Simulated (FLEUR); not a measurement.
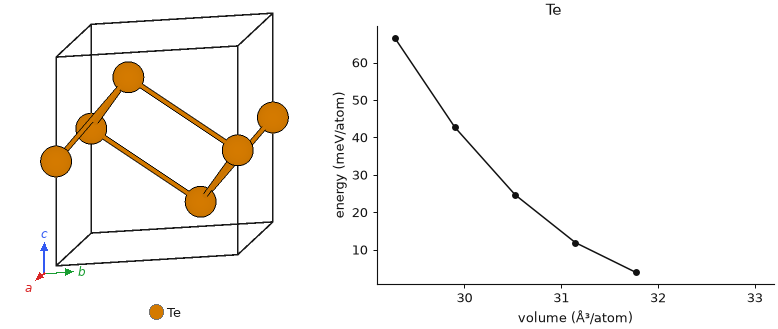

The picture above shows the energy against volume for Te, space group R-3m (No. 166). The conventional cell is drawn beside the plot.

Structure:
```
CELL_PARAMETERS angstrom
2.30590 1.33131 1.69095
-2.30590 1.33131 1.69095
0.00000 -2.66263 1.69095
ATOMIC_POSITIONS crystal
Te 0.50000 0.50000 0.50000
```

Calculation (FLEUR MaX-R8.1 (later development tree)): all-electron LAPW DFT, no spin polarisation; energies at scaled volumes of the given cell, shape and fractions fixed, counted from the fit's minimum, third-order Birch-Murnaghan fit. Level: PBE.

| setting | value |
| --- | --- |
| k mesh | 9×9×9 |
| occupations | Fermi–Dirac |
| smearing width | 0.05 eV |
| potentials | all electron |
| program settings | basis FLAPW, kmax 3.8 1/bohr |

The points at volume 32.39 Å³/atom and 33.02 Å³/atom are left out of the plot. What values does the calculation give there?

```json
{"volume (Å³/atom)": "32.39", "energy (meV/atom)": "0.35"}
{"volume (Å³/atom)": "33.02", "energy (meV/atom)": "0.60"}
```

Limits of the calculation: shape and atomic fractions are frozen while scaling, which makes layered, chain and framework solids too stiff.
